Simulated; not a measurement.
## Geometry relaxation, with input and output: SiO₂

SiO₂ (12 atoms in the cell), computed with DFT PBEsol, scalar-relativistic, plane waves, PAW, no spin polarisation.

The structure derives from a Materials Project entry. It belongs to a series of runs on one base structure; here: cell and atoms relaxed tightly for response.

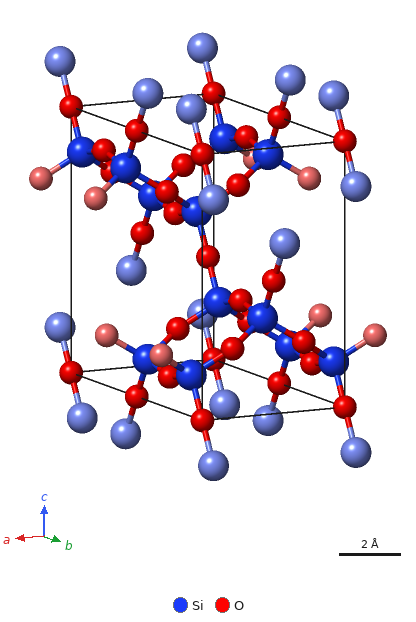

**Figure 1.** The structure as given in the input (ball-and-stick view of the cell 2 times as large as that of the calculation, set on its symmetry axes, seen at an oblique angle; neighbours outside the cell are drawn fainter). An atom can appear more than once, as a periodic image. Near neighbours in the periodic cell (some may lie outside the picture): Si has 4 O at 1.60 to 1.62 Å; O has 2 Si at 1.60 to 1.62 Å.

The input:
```yaml
crystal:
  lattice:
    - [-2.6319089795, 4.7886296563, 4.4592606728]
    - [2.6319089795, -4.7886296563, 4.4592606728]
    - [2.6319089795, 4.7886296563, -4.4592606728]
  atoms:
    - { symbol: Si, position: [0.9291426831, 0.8446581875, 0.0844844956] }
    - { symbol: Si, position: [0.7398263081, 0.1553418125, 0.5844844956] }
    - { symbol: Si, position: [0.0708573169, 0.1553418125, 0.9155155044] }
    - { symbol: Si, position: [0.2601736919, 0.8446581875, 0.4155155044] }
    - { symbol: O, position: [0.1309865434, 0.8809865434, 0.25] }
    - { symbol: O, position: [0.8690134566, 0.1190134566, 0.75] }
    - { symbol: O, position: [0.791761886, 0.5, 0.791761886] }
    - { symbol: O, position: [0.208238114, 0.0, 0.708238114] }
    - { symbol: O, position: [0.208238114, 0.5, 0.208238114] }
    - { symbol: O, position: [0.791761886, 0.0, 0.291761886] }
    - { symbol: O, position: [0.0, 0.0, 0.0] }
    - { symbol: O, position: [0.5, 0.0, 0.5] }
basis:
  ecutwfc: 420
kpoints:
  mp_grid: { grid: [6, 6, 6] }
hamiltonian:
  xc: pbesol
scf:
  occupations: { method: fixed }
output:
  forces: true
  stress: true
  eigenvalues: true
relax:
  adjacent_minimum: "off"
  f_tol: 0.001
  max_steps: 60
  cell: { stress_tol: 0.01 }
```

Hardware: 4 threads of Arm Neoverse V2, 24 GiB of memory available, shared host.

Launch command:
```bash
dft run input.yaml --threads 4 --pin off --max-ram 12288MiB --backend cpu --events-out ev --progress --plain --runs-dir out
```

Log:
```
Engine: dft, aarch64-unknown-linux-gnu
Pseudopotentials: kind: paw
Pseudopotential: Si, paw, valence charge 4, recommended cutoff 420 eV (normal), Si.paw
Pseudopotential: O, paw, valence charge 6, recommended cutoff 420 eV (normal), O.paw
Functional definition: PBEsol
  exchange = pbesol_x
  correlation = pbesol_c
Crystal: 12 atoms, lattice volume = 224.804 Å³
Basis set: ecut = 420 eV, 4383 PW (Γ), exchange–correlation on 96×96×96 points (8 copies of the dense FFT grid, shifted against one another)
Bands: 44, of which v1, the nominal top of the filled ones, is band 32 counted from 1 (31 counted from 0)
Symmetry: 8 space group operations
Space group: Imma (ITA 74), of the structure as read, at distance tolerance 6.1e-5 Å
k-points: 46 of 216
Non-local potential: Si, projectors of the file, l = 0: 2, l = 1: 2, l = 2: 2
Non-local potential: O, projectors of the file, l = 0: 2, l = 1: 2, l = 2: 1
PAW form: soft (Blöchl's): semilocal exchange-correlation on the pseudo side does not see the compensation charge
PAW frozen core: Si, regenerated for the run's functional, and the local potential with it (the file was generated under x = pbe(κ = 0.804, μ = 0.2195149727645171), c = pbe(β = 0.06672455060314922))
PAW frozen core: O, regenerated for the run's functional, and the local potential with it (the file was generated under x = pbe(κ = 0.804, μ = 0.2195149727645171), c = pbe(β = 0.06672455060314922))
PAW one-centre angular grid: Si, 110 points (default); XC on 64 Gauss nodes
PAW one-centre angular grid: O, 110 points (default); XC on 64 Gauss nodes
Initial density: superposition of atomic densities (neutral atoms: chi_scale 0, normalization atom), corrected by the library's trained network
Initial wavefunctions: pseudopotential atomic-orbital guess
Functional: x = pbesol(κ = 0.804, μ = 0.12345679012345678), c = pbesol(β = 0.046)
SCF iter   1: F=—  HF=-6986.413709 eV  |F-HF|=—  |Δ(HF+E_count)|=         —  Δρ=1.02e-2  dr2=1.77e-1  ethr=1.77e-3  ⟨swp⟩=4.7  Hψ=8637  notcnv=0  defer=422
preconditioner: auto → Resta (q_TF=auto, 2.213 Å⁻¹)  ε∞=2.5  [insulator: Δε(μ)=5.362 eV  Ē_g=16.234 eV  n_scr=40 (ndim 8)  ℏωp=19.8 eV  f_vac=0.377  ε∞_Penn≈2.5  vacuum switching on, ρ_ref=1.9e-2 e/Å³]
SCF iter   2: F=—  HF=-6986.365441 eV  |F-HF|=—  |Δ(HF+E_count)|=   4.83e-2  Δρ=1.69e-3  dr2=2.52e-3  ethr=2.76e-4  ⟨swp⟩=2.3  Hψ=3628  notcnv=0  defer=450
SCF iter   3: F=—  HF=-6986.365456 eV  |F-HF|=—  |Δ(HF+E_count)|=   1.50e-5  Δρ=5.65e-4  dr2=4.02e-4  ethr=3.93e-6  ⟨swp⟩=2.3  Hψ=2993  notcnv=0  defer=459
SCF iter   4: F=—  HF=-6986.365631 eV  |F-HF|=—  |Δ(HF+E_count)|=   1.75e-4  Δρ=1.51e-4  dr2=3.80e-5  ethr=6.28e-7  ⟨swp⟩=2.4  Hψ=2599  notcnv=0  defer=460
SCF iter   5: F=—  HF=-6986.365524 eV  |F-HF|=—  |Δ(HF+E_count)|=   1.07e-4  Δρ=3.66e-5  dr2=2.40e-6  ethr=5.94e-8  ⟨swp⟩=2.0  Hψ=3129  notcnv=0  defer=446
SCF iter   6: F=-6986.365526 eV  HF=-6986.365526 eV  |F-HF|=1.45e-7  |Δ(HF+E_count)|=   1.57e-6  Δρ=8.10e-6  dr2=9.74e-8  ethr=1.56e-10  ⟨swp⟩=15.2  Hψ=14685  notcnv=0
SCF 1 converged in 6 iterations: F = -6986.365526 eV  dr2 = 9.74e-8
  greatest PAW one-centre occupation: 0.860 electrons in one spin orbital (limit 2), on the O atom at site 9 (counted from 0), in its partial waves of l = 0
relax step   1: F+E_penalty+E_count = -6986.36552612 eV  Δ(F+E_penalty+E_count) = +0.000e0 eV  max|allowed force component| = 7.482e-4 eV/Å  Δτ_max = 0.0000 Å  P = +0.002 GPa  Ω = 224.804 Å³  (6 SCF iters, dr2 threshold 1.00e-7 eV, accepted)
Initial density: handed on by an earlier stage of this run
Initial wavefunctions: pseudopotential atomic-orbital guess (no wavefunctions were taken with the density)
iter 1 solved again at ethr=4.01e-8 eV; its pass at ethr=3.10e-3 eV (dr2=2.57e-5 eV) is discarded
SCF iter   1: F=—  HF=-6986.365631 eV  |F-HF|=—  |Δ(HF+E_count)|=         —  Δρ=8.22e-6  dr2=1.00e-7  ethr=4.01e-8  ⟨swp⟩=4.0  Hψ=14338  notcnv=0  defer=460
preconditioner: auto → Resta (q_TF=auto, 2.213 Å⁻¹)  ε∞=2.5  [insulator: Δε(μ)=5.500 eV  Ē_g=16.342 eV  n_scr=40 (ndim 8)  ℏωp=19.8 eV  f_vac=0.374  ε∞_Penn≈2.5  vacuum switching on, ρ_ref=1.9e-2 e/Å³]
SCF iter   2: F=—  HF=-6986.365526 eV  |F-HF|=—  |Δ(HF+E_count)|=   1.05e-4  Δρ=4.47e-6  dr2=3.16e-8  ethr=1.57e-10  ⟨swp⟩=2.3  Hψ=3278  notcnv=0  defer=455
SCF iter   3: F=—  HF=-6986.365526 eV  |F-HF|=—  |Δ(HF+E_count)|=   5.99e-8  Δρ=2.51e-6  dr2=1.03e-8  ethr=4.93e-11  ⟨swp⟩=2.0  Hψ=2996  notcnv=0  defer=455
SCF iter   4: F=—  HF=-6986.365526 eV  |F-HF|=—  |Δ(HF+E_count)|=   2.01e-9  Δρ=5.62e-7  dr2=3.12e-10  ethr=1.61e-11  ⟨swp⟩=2.0  Hψ=2997  notcnv=0  defer=455
SCF iter   5: F=—  HF=-6986.365526 eV  |F-HF|=—  |Δ(HF+E_count)|=  1.31e-10  Δρ=2.39e-7  dr2=6.14e-11  ethr=1.00e-12  ⟨swp⟩=2.0  Hψ=3003  notcnv=0  defer=455
SCF iter   6: F=—  HF=-6986.365526 eV  |F-HF|=—  |Δ(HF+E_count)|=  4.00e-11  Δρ=1.24e-7  dr2=2.19e-11  ethr=1.00e-12  ⟨swp⟩=1.0  Hψ=1745  notcnv=0  defer=455
SCF iter   7: F=-6986.365526 eV  HF=-6986.365526 eV  |F-HF|=9.09e-13  |Δ(HF+E_count)|=  1.00e-11  Δρ=1.17e-8  dr2=1.84e-13  ethr=1.00e-12  ⟨swp⟩=16.3  Hψ=15272  notcnv=0
SCF 2 converged in 7 iterations: F = -6986.365526 eV  dr2 = 1.84e-13
relax step   2: F+E_penalty+E_count = -6986.36552615 eV  Δ(F+E_penalty+E_count) = -2.325e-8 eV  max|allowed force component| = 7.200e-4 eV/Å  Δτ_max = 0.0000 Å  P = +0.002 GPa  Ω = 224.804 Å³  stress off target by 3.30e-3 GPa  SCF on the basis re-selected at this cell (its energy is not comparable with the rows above)  (7 SCF iters)
```

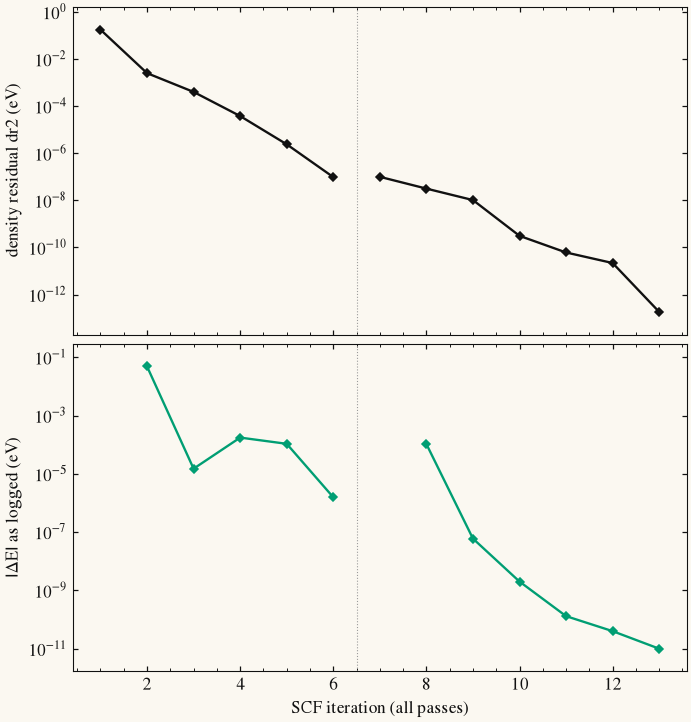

**Figure 2.** Convergence of the self-consistent field: density residual dr2 and size of the energy change against the SCF iteration. The dotted lines part the SCF passes of the relaxation: geometry steps, rejected trials and re-solves on a re-selected basis. The passes take 6 and 7 iterations.

```
basis re-selected at this cell: Δ(F+E_penalty+E_count) = -2.325e-8 eV, ΔP = +0.000 GPa vs the last step (what re-selecting the basis moved, of the pressure what is left beyond the Pulay correction that the steps carried, after the strain that the cell walked since its last selection, with what the two solves' SCF thresholds leave and, on support functions, any second-order correction that the steps lacked; it is no measure of the basis error at this ecutwfc). This SCF's stress stands 3.30e-3 GPa from its target on what of the cell is left free (relax.cell.stress_tol is 1.00e-2 GPa) and its largest allowed force component is 7.20e-4 eV/Å (relax.f_tol is 1.00e-3 eV/Å): within both
SCF converged after 7 iterations
Free energy (F): -6986.365526 eV
Harris-Foulkes:  -6986.365526 eV  (|F-HF|=9.09e-13)
Internal energy: -6986.365526 eV  (E = F + TS)
E sigma→0 (E₀):  -6986.365526 eV
Fermi energy:    -0.636309 eV
--- Per-component energies (eV) ---
  E_band       = -490.721673
  E_kinetic    = 1604.376493
  E_local      = -6052.605021  (includes V_loc(G=0)·N_el)
  E_nonlocal   = 483.921581
  E_hartree    = 2360.284781
  E_xc         = -805.167476
  E_vxc        = -939.933479  (∫ρ·V_xc dr)
  E_paw        = -3224.465358  (= ΣΔE_a)
  E_vpaw       = -307.071636  (= ΣTr[D̂ρ^β])
  E_aug_tail   = 0.020822  (compensation charges beyond the density's cutoff)
  E_ewald      = -1353.139895
  E_core_change = 0.408546  (= ΣΔE_core)
  E_smearing   = -0.000000  (= −TS)
  E_closure    = -0.000000  (closes the sum)
  Σ components = -6986.365526   (vs F -6986.365526, Δ=0.00e0)
--- Forces (eV/Å), atoms counted from 1 ---
  atom   1  Si     0.00000000     0.00052661     0.00052693
  atom   2  Si     0.00000000     0.00052661    -0.00052693
  atom   3  Si     0.00000000    -0.00052661    -0.00052693
  atom   4  Si     0.00000000    -0.00052661     0.00052693
  atom   5  O      0.00000000     0.00000000    -0.00072004
  atom   6  O      0.00000000     0.00000000     0.00072004
  atom   7  O      0.00000000    -0.00016374     0.00000000
  atom   8  O      0.00000000     0.00016374    -0.00000000
  atom   9  O      0.00000000     0.00016374    -0.00000000
  atom  10  O      0.00000000    -0.00016374    -0.00000000
  atom  11  O      0.00000000     0.00000000     0.00000000
  atom  12  O      0.00000000     0.00000000     0.00000000
  max |Σ_I F_I| component: 8.67e-19 eV/Å
--- Stress (GPa, compression-positive) ---
        0.003301       0.000000       0.000000
        0.000000       0.001887       0.000000
        0.000000       0.000000       0.000878
  P = ⅓ Tr σ = 0.0020 GPa (0.020 kbar)
--- Band table (eV; the first three rows and the last of 46) ---
  k-point 0: bands = ["-20.0367", "-19.1272", "-18.6360", "-18.5994", "-18.0369", "-17.9857", "-17.9747", "-17.9692", "-9.5797", "-9.1330", "-8.5702", "-6.4177", "-6.2863", "-6.2666", "-6.2518", "-5.7226", "-4.1099", "-3.8370", "-3.2474", "-3.2086", "-2.7368", "-2.7303", "-2.7006", "-2.6846", "-2.1250", "-2.0729", "-2.0601", "-1.8904", "-1.6984", "-1.3510", "-1.0951", "-0.6363", "4.8632", "7.9142", "7.9239", "8.0866", "8.5232", "8.5361", "8.7527", "9.0644", "9.2953", "9.5250", "9.6394", "9.9362"]
  k-point 1: bands = ["-19.9705", "-19.0820", "-18.8383", "-18.5497", "-18.0302", "-17.9841", "-17.9763", "-17.9716", "-9.5656", "-8.8447", "-8.6375", "-6.4220", "-6.3812", "-6.2909", "-6.2135", "-5.7041", "-4.0939", "-3.8814", "-3.3612", "-3.1479", "-2.8450", "-2.7277", "-2.7078", "-2.5985", "-2.2457", "-2.1103", "-2.0986", "-1.8062", "-1.6474", "-1.5347", "-1.0242", "-0.7958", "5.1778", "7.9189", "8.0449", "8.1805", "8.5666", "8.7811", "8.8955", "9.1462", "9.2111", "9.4847", "9.5920", "10.1763"]
  k-point 2: bands = ["-19.7801", "-19.1556", "-18.9572", "-18.6268", "-18.0131", "-17.9859", "-17.9790", "-17.9774", "-9.4024", "-8.8337", "-8.2073", "-6.8270", "-6.3183", "-6.3074", "-6.0877", "-5.7385", "-4.0765", "-3.9944", "-3.4185", "-3.1507", "-3.0285", "-2.7978", "-2.6444", "-2.4442", "-2.3574", "-2.2276", "-2.0753", "-1.9462", "-1.8713", "-1.3108", "-1.1591", "-0.9683", "6.0018", "7.9128", "8.2208", "8.2805", "8.4027", "8.5626", "9.1777", "9.3040", "9.6002", "9.7992", "9.8890", "9.9455"]
  k-point 45: bands = ["-19.6513", "-19.5921", "-19.1362", "-18.0154", "-17.9966", "-17.9777", "-17.9660", "-17.9639", "-10.5674", "-8.3505", "-7.3879", "-7.3701", "-6.5918", "-6.0946", "-5.8934", "-5.8784", "-3.9673", "-3.8358", "-3.5112", "-3.4011", "-2.9493", "-2.7659", "-2.6955", "-2.5373", "-2.4415", "-2.3823", "-2.2324", "-1.9436", "-1.2027", "-0.8899", "-0.8819", "-0.6557", "6.7388", "6.7796", "7.1784", "7.2975", "8.0094", "8.2912", "8.2940", "9.5120", "9.6153", "9.7049", "10.2273", "10.2815"]
--- Relaxed structure (1 steps of the walk, 1 accepted, 1 SCFs on fresh bases) ---
  F+E_penalty+E_count = -6986.36552615 eV   max|allowed force component| = 7.200e-4 eV/Å   (the final SCF, on the basis selected at the relaxed cell)
  cell:  # Å, volume = 224.8045 Å³
    - [-2.6319089795, 4.7886296563, 4.4592606728]
    - [2.6319089795, -4.7886296563, 4.4592606728]
    - [2.6319089795, 4.7886296563, -4.4592606728]
  atoms:
    - { symbol: Si, position: [0.9291426831000003, 0.8446581875, 0.08448449560000001] }
    - { symbol: Si, position: [0.7398263081, 0.15534181250000006, 0.5844844956] }
    - { symbol: Si, position: [0.07085731690000008, 0.15534181250000006, 0.9155155044000001] }
    - { symbol: Si, position: [0.26017369190000006, 0.8446581874999999, 0.41551550439999996] }
    - { symbol: O, position: [0.13098654340000004, 0.8809865434000002, 0.25000000000000006] }
    - { symbol: O, position: [0.8690134566, 0.11901345659999997, 0.75] }
    - { symbol: O, position: [0.7917618859999999, 0.5, 0.7917618859999999] }
    - { symbol: O, position: [0.20823811400000003, 0.0, 0.708238114] }
    - { symbol: O, position: [0.20823811399999997, 0.5, 0.20823811399999997] }
    - { symbol: O, position: [0.791761886, 0.0, 0.291761886] }
    - { symbol: O, position: [0.0, 0.0, 0.0] }
    - { symbol: O, position: [0.5, 0.0, 0.5] }
```

Trajectory as extended XYZ (Å, eV, eV/Å), 2 frames, from step=1 to step=2:
```
12
Lattice="-2.6319 4.7886 4.4593 2.6319 -4.7886 4.4593 2.6319 4.7886 -4.4593" Properties=species:S:1:pos:R:3:forces:R:3 step=1 energy=-6986.36553 pressure_GPa=0.00
Si    0.0000    0.8091    7.5331    0.0000   0.0004   0.0006
Si    0.0000    5.5978    1.3854    0.0000   0.0004  -0.0006
Si    2.6319    3.9795   -3.0738    0.0000  -0.0004  -0.0006
Si    2.6319   -0.8091    3.0738    0.0000  -0.0004   0.0006
O     2.6319   -2.3943    3.3978    0.0000   0.0000  -0.0007
O     0.0000    7.1829    1.0614    0.0000   0.0000   0.0007
O     1.3160    5.1886    2.2296    0.0000  -0.0001   0.0000
O     1.3160    4.3887   -2.2296    0.0000   0.0001   0.0000
O     1.3160   -0.4000    2.2296    0.0000   0.0001   0.0000
O    -1.3160    5.1886    2.2296    0.0000  -0.0001   0.0000
O     0.0000    0.0000    0.0000    0.0000   0.0000   0.0000
O     0.0000    4.7886    0.0000    0.0000   0.0000   0.0000
12
Lattice="-2.6319 4.7886 4.4593 2.6319 -4.7886 4.4593 2.6319 4.7886 -4.4593" Properties=species:S:1:pos:R:3:forces:R:3 step=2 energy=-6986.36553 pressure_GPa=0.00
Si    0.0000    0.8091    7.5331    0.0000   0.0005   0.0005
Si    0.0000    5.5978    1.3854    0.0000   0.0005  -0.0005
Si    2.6319    3.9795   -3.0738    0.0000  -0.0005  -0.0005
Si    2.6319   -0.8091    3.0738    0.0000  -0.0005   0.0005
O     2.6319   -2.3943    3.3978    0.0000   0.0000  -0.0007
O     0.0000    7.1829    1.0614    0.0000   0.0000   0.0007
O     1.3160    5.1886    2.2296    0.0000  -0.0002   0.0000
O     1.3160    4.3887   -2.2296    0.0000   0.0002   0.0000
O     1.3160   -0.4000    2.2296    0.0000   0.0002   0.0000
O    -1.3160    5.1886    2.2296    0.0000  -0.0002   0.0000
O     0.0000    0.0000    0.0000    0.0000   0.0000   0.0000
O     0.0000    4.7886    0.0000    0.0000   0.0000   0.0000
```

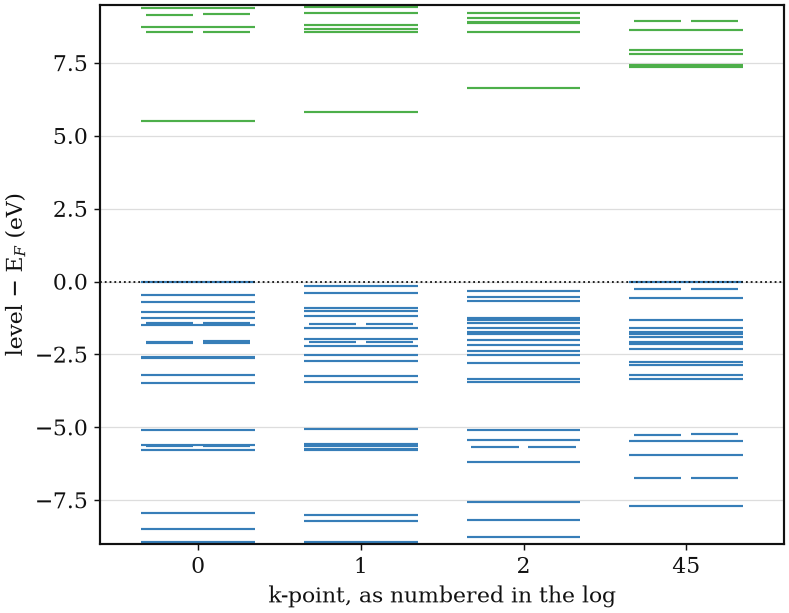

**Figure 3.** Kohn–Sham levels near the Fermi level (dotted) at the few k-points that the log prints; levels within 0.02 eV of each other stand side by side. Among these points the highest filled and lowest empty levels are 5.50 eV apart, which is the gap on the mesh.

Results in brief:

```json
{"quantity": "outcome", "value": "converged"}
{"quantity": "space group (tolerance 0.01 Å)", "value": "Imma (74)"}
{"quantity": "electrons treated", "value": "64"}
{"quantity": "free energy", "value": "−6986.3655 eV"}
{"quantity": "Fermi energy", "value": "−0.636 eV"}
{"quantity": "gap on the k-point mesh", "value": "5.50 eV"}
{"quantity": "pressure", "value": "0.00 GPa"}
{"quantity": "final volume", "value": "224.80 Å³"}
{"quantity": "largest force (length of the vector) at the end", "value": "0.001 eV/Å"}
{"quantity": "final cell", "value": "a = 7.053 Å, b = 7.053 Å, c = 7.053 Å, α = 136.18°, β = 94.47°, γ = 101.57°"}
{"quantity": "wall time", "value": "17 s (CPU time 68 s)"}
{"quantity": "peak memory", "value": "0.79 GiB"}
```
